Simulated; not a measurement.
# Ta: electron bands

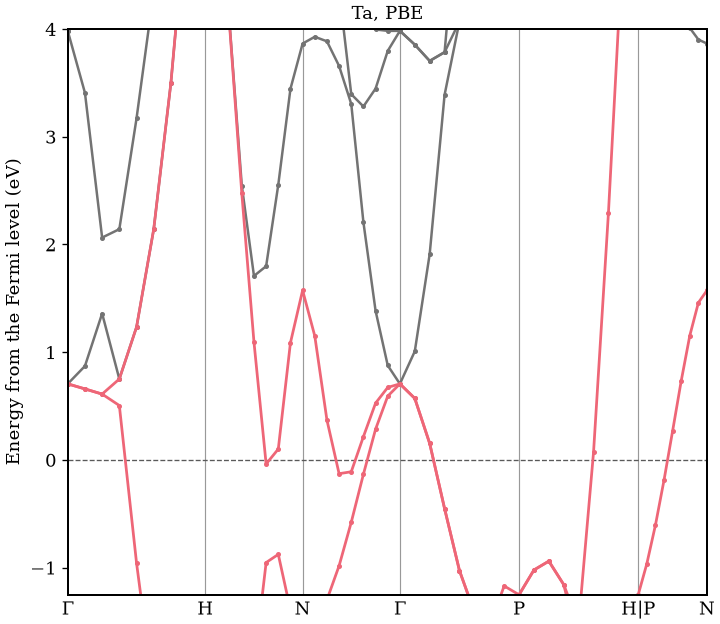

Ta, cubic, space group Im3̄m (No. 229), with a = 3.303 Å. The bands below were computed with PBE (a plane-wave cutoff of 420 eV and 10 × 10 × 10 k-points). Dots are the computed points. Zero is the Fermi level.

Two bands cross the Fermi level on these lines, so there is no gap. The lowest of them runs from −3.82 eV at H to 0.70 eV at Γ. Another, higher up, runs from −1.55 eV between P and Γ (about 25 % of the way from P) to 6.81 eV at H. Spin–orbit coupling is left out; with Ta in the crystal it would split and shift some of these bands, gaps included.

Run time: 0.37 s on 4 threads of Intel Xeon Platinum 8488C (Sapphire Rapids), shared host (SCF and bands, PBE, Ta, 1 atom, k-mesh 10×10×10, cutoff 420 eV).
